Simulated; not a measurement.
**Charge state 0 of Co_Li in LiF (Fm-3m)**

How does the lattice of LiF (Fm-3m) respond to Co_Li at charge 0, and which states lie at the filling edge? The model is a cell of 54 host atoms with 1 Li taken out and 1 Co put in.

Main program and level: unnamed code; plane-wave PAW DFT, PBEsol; relaxation and single points of a defect supercell.

### Step 1. Set-up

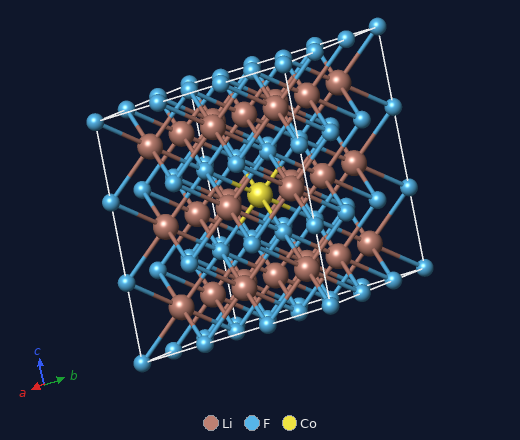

The starting structure, seen slightly off an axis (lithium pink, fluorine blue, cobalt yellow). Bonds to atoms that aren't drawn are left out. Some periodic images of atoms are drawn too.

The cell holds 54 atoms: 26 Li, 27 F and 1 Co. Cell: a = 8.499 Å, b = 8.499 Å, c = 8.499 Å, α = 60.0°, β = 60.0°, γ = 60.0°. It derives from LiF (space group Fm-3m). Nearest the centre at fractional (0.667, 0.667, 0.333): Co51 at 0.00 Å, F28 at 2.00 Å, F34 at 2.00 Å, F32 at 2.00 Å, F44 at 2.00 Å, F46 at 2.00 Å, F50 at 2.00 Å, Li13 at 2.83 Å.

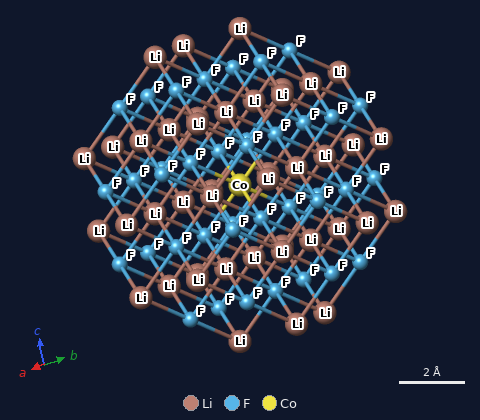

The atoms within 5 Å of the centre.

Known beforehand: the electronic dielectric constant, 2.09, and the static one, 9.46, from a response run on this crystal (DFPT, PBEsol) at that run's own cell.

The cell's shortest repeat is 8.5 Å.

Spin is on, and the cell's moment is fixed at 2 μB.

### Step 2. Relaxation, PBEsol

Each atom starts 0.05 Å or so off its site in a random direction: a symmetric start keeps its symmetry, and would miss off-centre moves and Jahn–Teller distortions. Forces are taken at one point at (¼, ¼, ¼). The moment is locked at 2 μB to get this spin state; other moments, where tried, are runs of their own.

q0_M2.relax/input.yaml

```yaml
crystal:
  lattice:
    - [0.0, 6.00988155, 6.00988155]
    - [6.00988155, 0.0, 6.00988155]
    - [6.00988155, 6.00988155, 0.0]
  atoms:
    - { symbol: Li, position: [0.0, 0.0, 0.0] }
    - { symbol: F, position: [0.16666667, 0.16666667, 0.16666667] }
    - { symbol: Li, position: [0.0, 0.0, 0.33333333] }
    - { symbol: F, position: [0.16666667, 0.16666667, 0.5] }
    - { symbol: Li, position: [0.0, 0.0, 0.66666667] }
    - { symbol: F, position: [0.16666667, 0.16666667, 0.83333333] }
    - { symbol: Li, position: [0.0, 0.33333333, 0.0] }
    - { symbol: F, position: [0.16666667, 0.5, 0.16666667] }
    - { symbol: Li, position: [0.0, 0.33333333, 0.33333333] }
    - { symbol: F, position: [0.16666667, 0.5, 0.5] }
    - { symbol: Li, position: [0.0, 0.33333333, 0.66666667] }
    - { symbol: F, position: [0.16666667, 0.5, 0.83333333] }
    - { symbol: Li, position: [0.0, 0.66666667, 0.0] }
    - { symbol: F, position: [0.16666667, 0.83333333, 0.16666667] }
    - { symbol: Li, position: [0.0, 0.66666667, 0.33333333] }
    - { symbol: F, position: [0.16666667, 0.83333333, 0.5] }
    - { symbol: Li, position: [0.0, 0.66666667, 0.66666667] }
    - { symbol: F, position: [0.16666667, 0.83333333, 0.83333333] }
    - { symbol: Li, position: [0.33333333, 0.0, 0.0] }
    - { symbol: F, position: [0.5, 0.16666667, 0.16666667] }
    - { symbol: Li, position: [0.33333333, 0.0, 0.33333333] }
    - { symbol: F, position: [0.5, 0.16666667, 0.5] }
    - { symbol: Li, position: [0.33333333, 0.0, 0.66666667] }
    - { symbol: F, position: [0.5, 0.16666667, 0.83333333] }
    - { symbol: Li, position: [0.33333333, 0.33333333, 0.0] }
    - { symbol: F, position: [0.5, 0.5, 0.16666667] }
    - { symbol: Li, position: [0.33333333, 0.33333333, 0.33333333] }
    - { symbol: F, position: [0.5, 0.5, 0.5] }
    - { symbol: Li, position: [0.33333333, 0.33333333, 0.66666667] }
    - { symbol: F, position: [0.5, 0.5, 0.83333333] }
    - { symbol: Li, position: [0.33333333, 0.66666667, 0.0] }
    - { symbol: F, position: [0.5, 0.83333333, 0.16666667] }
    - { symbol: Li, position: [0.33333333, 0.66666667, 0.33333333] }
    - { symbol: F, position: [0.5, 0.83333333, 0.5] }
    - { symbol: Li, position: [0.33333333, 0.66666667, 0.66666667] }
    - { symbol: F, position: [0.5, 0.83333333, 0.83333333] }
    - { symbol: Li, position: [0.66666667, 0.0, 0.0] }
    - { symbol: F, position: [0.83333333, 0.16666667, 0.16666667] }
    - { symbol: Li, position: [0.66666667, 0.0, 0.33333333] }
    - { symbol: F, position: [0.83333333, 0.16666667, 0.5] }
    - { symbol: Li, position: [0.66666667, 0.0, 0.66666667] }
    - { symbol: F, position: [0.83333333, 0.16666667, 0.83333333] }
    - { symbol: Li, position: [0.66666667, 0.33333333, 0.0] }
    - { symbol: F, position: [0.83333333, 0.5, 0.16666667] }
    - { symbol: Li, position: [0.66666667, 0.33333333, 0.33333333] }
    - { symbol: F, position: [0.83333333, 0.5, 0.5] }
    - { symbol: Li, position: [0.66666667, 0.33333333, 0.66666667] }
    - { symbol: F, position: [0.83333333, 0.5, 0.83333333] }
    - { symbol: Li, position: [0.66666667, 0.66666667, 0.0] }
    - { symbol: F, position: [0.83333333, 0.83333333, 0.16666667] }
    - { symbol: Co, position: [0.66666667, 0.66666667, 0.33333333], spin: 2.0 }
    - { symbol: F, position: [0.83333333, 0.83333333, 0.5] }
    - { symbol: Li, position: [0.66666667, 0.66666667, 0.66666667] }
    - { symbol: F, position: [0.83333333, 0.83333333, 0.83333333] }
  host:
    repeats: [3, 3, 3]
    atoms:
      - { symbol: Li, position: [0.0, 0.0, 0.0] }
      - { symbol: F, position: [0.5, 0.5, 0.5] }
basis:
  ecutwfc: 420
  xc_grid: 2
hamiltonian:
  xc: pbesol
  pseudopotentials: { kind: paw, paw: { folder: soft_1 }, xc_functional: pbe }
kpoints:
  mp_grid: { grid: [1, 1, 1], shift: [0.25, 0.25, 0.25] }
magnetization:
  spin_polarized: true
  initial_magnetization: 2
  spin_locking: { lock_magnetization: hard }
scf:
  occupations: { method: fixed }
  max_iter: 80
output:
  forces: true
  charged_corrections:
    epsilon: 2.09
    static_epsilon: 9.46
    defect_position: [0.666667, 0.666667, 0.333333]
relax:
  f_tol: 0.02
  max_steps: 80
  random_displacement: { amplitude: 0.05, seed: 2316 }
checkpoint:
  write: "../q0_M2.relax.run"
  compress: false
  write_wavefunctions: true
  write_every: 100000
```

Command:

```bash
> dft run input.yaml --threads 4 --pin off --max-ram 7536MiB --backend cpu --events-out ev --progress --plain --runs-dir out
```

Numbers of over 12 decimals in the logs are rounded to 6 here.

What it wrote:

```text
[... repeated set-up lines and file paths are left out, and long positions are rounded to six places ...]
Engine: dft, aarch64-unknown-linux-gnu
Pseudopotentials: kind: paw
Pseudopotential: Li, paw, valence charge 3, recommended cutoff 420 eV (normal), soft_1/Li.paw
Pseudopotential: F, paw, valence charge 7, recommended cutoff 420 eV (normal), soft_1/F.paw
Pseudopotential: Co, paw, valence charge 17, recommended cutoff 420 eV (normal), soft_1/Co.paw
Functional definition: PBEsol
  exchange = pbesol_x
  correlation = pbesol_c
Crystal: 54 atoms, lattice volume = 434.138 Å³
Basis set: ecut = 420 eV, 8441 PW (Γ), exchange–correlation on 120×120×120 points (8 copies of the dense FFT grid, shifted against one another)
Bands: 197, of which v1, the nominal top of the filled ones, is band 142 counted from 1 (141 counted from 0)
Symmetry: 1 space group operations
k-points: 1
Non-local potential: Li, projectors of the file, l = 0: 3, l = 1: 2, l = 2: 1
Non-local potential: F, projectors of the file, l = 0: 2, l = 1: 2, l = 2: 1
Non-local potential: Co, projectors of the file, l = 0: 3, l = 1: 2, l = 2: 3, l = 3: 1
PAW form: soft (Blöchl's): semilocal exchange-correlation on the pseudo side does not see the compensation charge
PAW frozen core: F, regenerated for the run's functional, and the local potential with it (the file was generated under x = pbe(κ = 0.804, μ = 0.219515), c = pbe(β = 0.066725))
PAW frozen core: Co, regenerated for the run's functional, and the local potential with it (the file was generated under x = pbe(κ = 0.804, μ = 0.219515), c = pbe(β = 0.066725))
PAW one-centre angular grid: Li, 110 points (default); XC on 64 Gauss nodes
PAW one-centre angular grid: F, 110 points (default); XC on 64 Gauss nodes
PAW one-centre angular grid: Co, 590 points (default); XC on 64 Gauss nodes
Initial density: superposition of atomic densities (chi_scale 0.1, normalization cell, long waves kept (reshape's long-wave potential 0.79 eV rms))
Starting moments: Σ|m| = 2 μB on 1 of 54 sites
Initial wavefunctions: pseudopotential atomic-orbital guess
Functional: x = pbesol(κ = 0.804, μ = 0.123457), c = pbesol(β = 0.046)
SCF iter   1: F=—  HF=-32120.957454 eV  |F-HF|=—  |Δ(HF+E_count)|=         —  Δρ=1.71e-1 (↑8.74e-2 ↓1.71e-1)  dr2=2.63e2  dr2_m=7.88e0  M=2.000 μB ∫|m|=2.128 μB  β_m=0.30  ethr=3.10e-3  ⟨swp⟩=5.0  Hψ=1350  notcnv=0  defer=100
preconditioner: auto → Resta (q_TF=auto, 2.542 Å⁻¹)  ε∞=2.9  [insulator: Δε(μ)=0.128 eV  Ē_g=19.419 eV  n_scr=112 (ndim 8)  ℏωp=26.7 eV  f_vac=0.000  ε∞_Penn≈2.9]
spin=Collinear: Resta preconditioning applied to the charge; magnetization (m = ρ↑ − ρ↓) channel mixes plain (no charge-response kernel on spin).
SCF iter   2: F=—  HF=-32062.067449 eV  |F-HF|=—  |Δ(HF+E_count)|=    5.89e1  Δρ=2.97e-2 (↑2.85e-2 ↓2.97e-2)  dr2=1.05e1  dr2_m=6.53e-1  M=2.000 μB ∫|m|=2.101 μB  β_m=0.31  ethr=3.10e-3  ⟨swp⟩=4.0  Hψ=1012  notcnv=0  defer=105
SCF iter   3: F=—  HF=-32060.154717 eV  |F-HF|=—  |Δ(HF+E_count)|=    1.91e0  Δρ=2.02e-2 (↑2.02e-2 ↓2.02e-2)  dr2=4.25e0  dr2_m=4.39e-1  M=2.000 μB ∫|m|=2.104 μB  β_m=0.53  ethr=3.10e-3  ⟨swp⟩=2.0  Hψ=422  notcnv=0  defer=106
SCF iter   4: F=—  HF=-32060.123876 eV  |F-HF|=—  |Δ(HF+E_count)|=   3.08e-2  Δρ=8.60e-3 (↑4.76e-3 ↓8.60e-3)  dr2=3.58e-1  dr2_m=3.71e-2  M=2.000 μB ∫|m|=2.110 μB  β_m=0.63  ethr=1.50e-3  ⟨swp⟩=2.5  Hψ=708  notcnv=0  defer=99
SCF iter   5: F=—  HF=-32060.339769 eV  |F-HF|=—  |Δ(HF+E_count)|=   2.16e-1  Δρ=5.09e-3 (↑2.55e-3 ↓5.09e-3)  dr2=1.52e-1  dr2_m=1.10e-2  M=2.000 μB ∫|m|=2.112 μB  β_m=0.73  ethr=1.26e-4  ⟨swp⟩=2.5  Hψ=700  notcnv=0  defer=106
SCF iter   6: F=—  HF=-32060.344596 eV  |F-HF|=—  |Δ(HF+E_count)|=   4.83e-3  Δρ=1.54e-3 (↑1.54e-3 ↓1.02e-3)  dr2=8.43e-3  dr2_m=3.47e-3  M=2.000 μB ∫|m|=2.106 μB  β_m=0.63  ethr=5.34e-5  ⟨swp⟩=3.0  Hψ=698  notcnv=0  defer=106
SCF iter   7: F=—  HF=-32060.344737 eV  |F-HF|=—  |Δ(HF+E_count)|=   1.41e-4  Δρ=5.78e-4 (↑5.78e-4 ↓5.53e-4)  dr2=1.05e-3  dr2_m=1.03e-3  M=2.000 μB ∫|m|=2.106 μB  β_m=0.81  ethr=2.97e-6  ⟨swp⟩=2.5  Hψ=586  notcnv=0  defer=106
SCF iter   8: F=—  HF=-32060.345943 eV  |F-HF|=—  |Δ(HF+E_count)|=   1.21e-3  Δρ=2.93e-4 (↑2.93e-4 ↓2.85e-4)  dr2=8.09e-4  dr2_m=3.25e-5  M=2.000 μB ∫|m|=2.105 μB  β_m=0.69  ethr=3.71e-7  ⟨swp⟩=2.0  Hψ=585  notcnv=0  defer=106
SCF iter   9: F=—  HF=-32060.345760 eV  |F-HF|=—  |Δ(HF+E_count)|=   1.83e-4  Δρ=3.48e-5 (↑2.91e-5 ↓3.48e-5)  dr2=1.51e-5  dr2_m=1.31e-6  M=2.000 μB ∫|m|=2.105 μB  β_m=0.84  ethr=2.85e-7  ⟨swp⟩=3.0  Hψ=508  notcnv=0  defer=106
SCF iter  10: F=-32060.345760 eV  HF=-32060.345764 eV  |F-HF|=3.93e-6  |Δ(HF+E_count)|=   4.05e-6  Δρ=2.56e-5 (↑1.37e-5 ↓2.56e-5)  dr2=4.93e-6  dr2_m=2.13e-7  M=2.000 μB ∫|m|=2.105 μB  ethr=3.52e-9  ⟨swp⟩=4.0  Hψ=978  notcnv=0
SCF 1 converged in 10 iterations: F = -32060.345760 eV  dr2 = 4.93e-6
  greatest PAW one-centre occupation: 1.005 electrons in one spin orbital (limit 2), on the Co atom at site 50 (counted from 0), in its partial waves of l = 1
relax step   1: F+E_penalty+E_count = -32060.34576017 eV  Δ(F+E_penalty+E_count) = +0.000e0 eV  max|allowed force component| = 1.365e0 eV/Å  Δτ_max = 0.0000 Å  (10 SCF iters, dr2 threshold 1.00e-5 eV, accepted)
[... the SCF cycles and remarks between the steps are left out from here to the last step ...]
relax step   2: F+E_penalty+E_count = -32060.69716502 eV  Δ(F+E_penalty+E_count) = -3.514e-1 eV  max|allowed force component| = 7.192e-1 eV/Å  Δτ_max = 0.0446 Å  (5 SCF iters, dr2 threshold 1.00e-4 eV, accepted)
relax step   3: F+E_penalty+E_count = -32060.91526157 eV  Δ(F+E_penalty+E_count) = -2.181e-1 eV  max|allowed force component| = 4.677e-2 eV/Å  Δτ_max = 0.0629 Å  (6 SCF iters, dr2 threshold 3.23e-5 eV, accepted)
SCF iter   1: F=—  HF=-32060.915281 eV  |F-HF|=—  |Δ(HF+E_count)|=         —  Δρ=2.48e-4 (↑2.33e-4 ↓2.48e-4)  dr2=3.45e-4  dr2_m=4.88e-6  M=2.000 μB ∫|m|=2.101 μB  β_m=0.30  ethr=3.85e-6  ⟨swp⟩=4.0  Hψ=718  notcnv=0  defer=106
SCF iter   2: F=—  HF=-32060.915313 eV  |F-HF|=—  |Δ(HF+E_count)|=   3.15e-5  Δρ=1.76e-4 (↑1.64e-4 ↓1.76e-4)  dr2=1.79e-4  dr2_m=2.49e-6  M=2.000 μB ∫|m|=2.101 μB  β_m=0.63  ethr=1.21e-7  ⟨swp⟩=2.0  Hψ=420  notcnv=0  defer=103
SCF iter   3: F=—  HF=-32060.915382 eV  |F-HF|=—  |Δ(HF+E_count)|=   6.94e-5  Δρ=8.30e-5 (↑8.30e-5 ↓7.56e-5)  dr2=7.01e-5  dr2_m=2.22e-7  M=2.000 μB ∫|m|=2.101 μB  β_m=0.51  ethr=6.32e-8  ⟨swp⟩=2.0  Hψ=583  notcnv=0  defer=97
SCF iter   4: F=—  HF=-32060.915947 eV  |F-HF|=—  |Δ(HF+E_count)|=   5.65e-4  Δρ=1.65e-5 (↑1.36e-5 ↓1.65e-5)  dr2=1.82e-6  dr2_m=3.41e-8  M=2.000 μB ∫|m|=2.101 μB  β_m=0.63  ethr=2.47e-8  ⟨swp⟩=2.0  Hψ=583  notcnv=0  defer=97
SCF iter   5: F=—  HF=-32060.915947 eV  |F-HF|=—  |Δ(HF+E_count)|=   6.41e-7  Δρ=6.53e-6 (↑5.63e-6 ↓6.53e-6)  dr2=3.04e-7  dr2_m=5.87e-9  M=2.000 μB ∫|m|=2.101 μB  β_m=0.65  ethr=6.42e-10  ⟨swp⟩=2.0  Hψ=579  notcnv=0  defer=97
SCF iter   6: F=-32060.915948 eV  HF=-32060.915947 eV  |F-HF|=1.11e-8  |Δ(HF+E_count)|=   1.24e-7  Δρ=1.53e-6 (↑1.15e-6 ↓1.53e-6)  dr2=1.46e-8  dr2_m=9.70e-10  M=2.000 μB ∫|m|=2.101 μB  ethr=3.52e-11  ⟨swp⟩=3.0  Hψ=970  notcnv=0
SCF 4 converged in 6 iterations: F = -32060.915948 eV  dr2 = 1.46e-8
relax step   4: F+E_penalty+E_count = -32060.91594750 eV  Δ(F+E_penalty+E_count) = -6.859e-4 eV  max|allowed force component| = 1.610e-3 eV/Å  Δτ_max = 0.0050 Å  (6 SCF iters, accepted)
NSCF: frozen V_eff on 1 k-points
the band table was solved once a step of the walk had ended and its energy, with any forces and stress, was formed, with the checks that follow a solve (1882 applications of the Hamiltonian). They found nothing against the state; [...]
SCF converged after 6 iterations
Stability checked in part: among states of this total moment the steps that led to this state did not find it unstable. No probe was made; neither looks for a lower state of another moment (fixed_total_moment; see scf.lower_state_search)
Magnetization: 2.0000 μB (143.0000 up, 141.0000 down)
Absolute magnetization: 2.0974 μB (∫|ρ↑−ρ↓|, with the PAW one-centre terms)
Spin contamination: 0.0055 ħ² per cell (⟨S²⟩ above its minimum at these occupations)
Per-site moments (μB) at R_I (Å): [(0.000676498, 0.788962), (0.000308713, 0.822136), (-6.064864783337241e-6, 0.825397), [... 51 left out ...]
Free energy (F): -32060.915948 eV
Harris-Foulkes:  -32060.915947 eV  (|F-HF|=1.11e-8)
Internal energy: -32060.915948 eV  (E = F + TS)
E sigma→0 (E₀):  -32060.915948 eV
Fermi energy:    7.649857 (↑ 6.600736, ↓ 7.649857) eV
--- Per-component energies (eV) ---
  E_band       = -3382.387011
  E_kinetic    = 6105.115400
  E_local      = -21582.004515  (includes V_loc(G=0)·N_el)
  E_nonlocal   = 2319.581820
  E_hartree    = 7928.838397
  E_xc         = -2396.763353
  E_vxc        = -3096.219506  (∫ρ·V_xc dr)
  E_paw        = -7501.411144  (= ΣΔE_a)
  E_vpaw       = -2986.565214  (= ΣTr[D̂ρ^β])
  E_aug_tail   = 0.026114  (compensation charges beyond the density's cutoff)
  E_ewald      = -16935.633039
  E_core_change = 1.334371  (= ΣΔE_core)
  E_smearing   = -0.000000  (= −TS)
  E_closure    = -0.000000  (closes the sum)
  Σ components = -32060.915948   (vs F -32060.915948, Δ=0.00e0)
--- Forces (eV/Å), atoms counted from 1 ---
  atom   1  Li     0.00017286     0.00042153     0.00067469
  atom   2  F     -0.00006457     0.00020497    -0.00031019
  [... 25 atoms left out ...]
  atom  28  F     -0.00074238    -0.00070244     0.00123665
  [... 3 atoms left out ...]
  atom  32  F     -0.00070165     0.00107289    -0.00075739
  [... 1 atom left out ...]
  atom  34  F     -0.00080842     0.00121336     0.00118692
  atom  35  Li     0.00025951     0.00018836    -0.00071996
  [... 8 atoms left out ...]
  atom  44  F      0.00159346    -0.00160952    -0.00121468
  [... 1 atom left out ...]
  atom  46  F      0.00128696    -0.00106259     0.00092539
  atom  47  Li     0.00013912     0.00024321    -0.00066453
  [... 2 atoms left out ...]
  atom  50  F      0.00070167     0.00117980    -0.00080635
  atom  51  Co    -0.00002217     0.00010780     0.00014652
  [... 1 atom left out ...]
  atom  53  Li     0.00096471     0.00102722     0.00060533
  [... 1 atom left out ...]
  max |Σ_I F_I| component: 5.20e-5 eV/Å
--- Band table (eV) ---
  k-point 0 ↑: bands = ["-86.8997", "-50.4226", "-50.4224", "-50.4197", [... 189 left out ...] "18.8548", "18.8555", "19.0051", "19.3883"]
  k-point 0 ↓: bands = ["-84.6820", "-48.2532", "-48.2528", "-48.2528", [... 189 left out ...] "18.8707", "18.8737", "19.0526", "19.4069"]
--- Relaxed structure (4 steps of the walk, 4 accepted, 0 SCFs on fresh bases) ---
  F+E_penalty+E_count = -32060.91594750 eV   max|allowed force component| = 1.610e-3 eV/Å
  atoms:
    - { symbol: Li, position: [0.002308, 0.001181, -0.001368] }
    - { symbol: F, position: [0.167248, 0.166108, 0.167020] }
    [... 25 atoms left out ...]
    - { symbol: F, position: [0.491285, 0.490142, 0.509488] }
    [... 3 atoms left out ...]
    - { symbol: F, position: [0.491282, 0.841881, 0.157765] }
    [... 1 atom left out ...]
    - { symbol: F, position: [0.491440, 0.842048, 0.509671] }
    - { symbol: Li, position: [0.332187, 0.666114, 0.668754] }
    [... 8 atoms left out ...]
    - { symbol: F, position: [0.843065, 0.490115, 0.157773] }
    [... 1 atom left out ...]
    - { symbol: F, position: [0.843217, 0.490291, 0.509664] }
    - { symbol: Li, position: [0.667260, 0.331049, 0.668749] }
    [... 2 atoms left out ...]
    - { symbol: F, position: [0.843181, 0.842060, 0.157945] }
    - { symbol: Co, position: [0.667247, 0.666090, 0.333716] }
    [... 1 atom left out ...]
    - { symbol: Li, position: [0.667268, 0.666111, 0.668751] }
    [... 1 atom left out ...]
```

Elapsed: 40 s, on 4 threads of Arm Neoverse V1, shared host; peak memory 1.3 GiB; 2.5 min of CPU time.

Step by step:

| step | energy less that of the first step (eV) | largest force component (eV/Å) |
| --- | --- | --- |
| 1 | 0.0000 | 1.3652 |
| 2 | -0.3514 | 0.7192 |
| 3 | -0.5695 | 0.0468 |
| 4 | -0.5702 | 0.0016 |

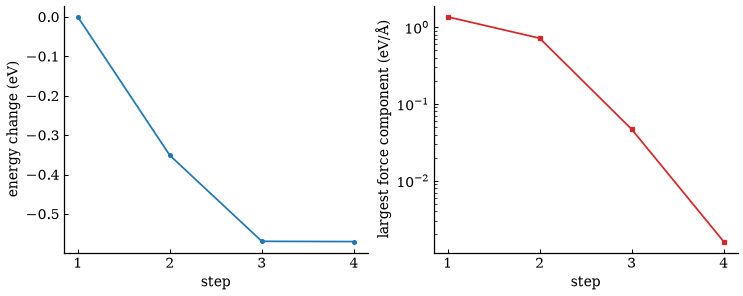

Energy and largest force along the relaxation.

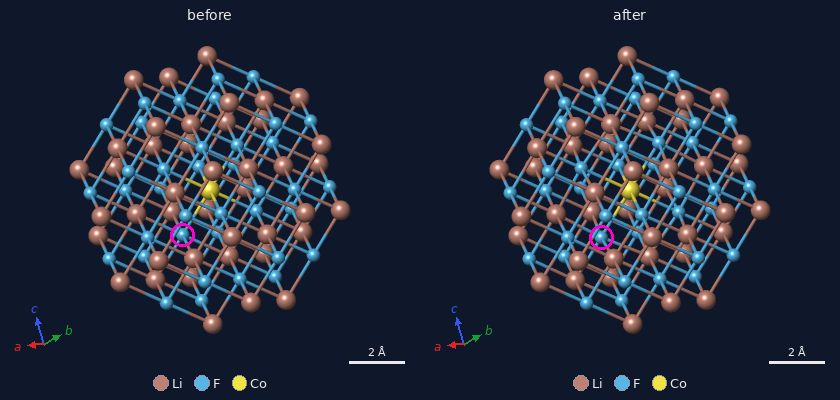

Before and after: the atoms that start within 5 Å of the centre. F44, which moves most, is ringed if it is among them.

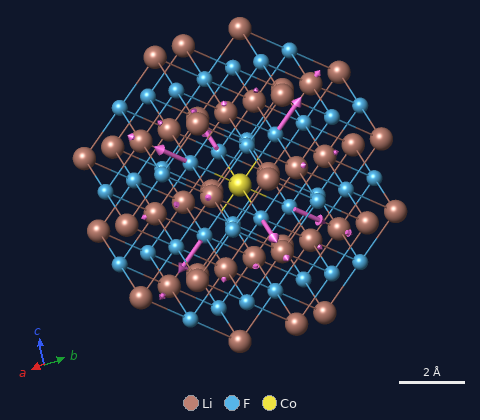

Displacements in the relaxation from the typed sites near the centre, exaggerated, the mean shift taken out; the longest in the cell stands for 0.11 Å.

The atoms that moved most (Å, from the sites as typed, ahead of the random displacement, the mean shift of all atoms taken out):

| atom | dx | dy | dz | length |
| --- | --- | --- | --- | --- |
| F44 | -0.112 | -0.001 | -0.001 | 0.112 |
| F32 | -0.001 | -0.112 | -0.001 | 0.112 |
| F46 | 0.001 | 0.112 | 0.001 | 0.112 |
| F28 | -0.001 | -0.001 | -0.112 | 0.112 |
| F50 | 0.001 | 0.001 | 0.112 | 0.112 |
| F34 | 0.112 | 0.001 | 0.001 | 0.112 |
| Li11 | 0.000 | 0.021 | 0.000 | 0.021 |
| Li7 | -0.021 | 0.000 | 0.000 | 0.021 |

The largest force component ends at 0.0016 eV/Å, within the tolerance of 0.02 eV/Å. The energy fell by 0.57 eV, counted from the randomly displaced start.

Neighbours of Co51 at the end:

| atom | distance (Å) |
| --- | --- |
| F50 | 2.115 |
| F28 | 2.115 |
| F34 | 2.115 |
| F32 | 2.115 |
| F44 | 2.115 |
| F46 | 2.115 |
| Li13 | 2.847 |
| Li47 | 2.848 |
| Li35 | 2.848 |
| Li49 | 2.848 |
| Li33 | 2.848 |
| Li45 | 2.848 |
| Li37 | 2.848 |
| Li53 | 2.848 |
| Li9 | 2.848 |
| Li21 | 2.848 |

[end of part 1 of 2]

[Logs are printed without paths, hosts, clocks, repeated set-up lines and the standing remarks that a program may print on its own settings, such as how far it seeks lower states.]

[Hosts, paths, dates, database ids (printed as entryN), source tags and the programs' standing remarks are cut or masked in the printed files.]

[A defect's name tells the site on which it was built; relaxed atoms can leave that site.]

[For some hosts the program warned that the k-mesh of the response run may be too coarse for force constants and the static dielectric constant; such warnings are not shown here.]
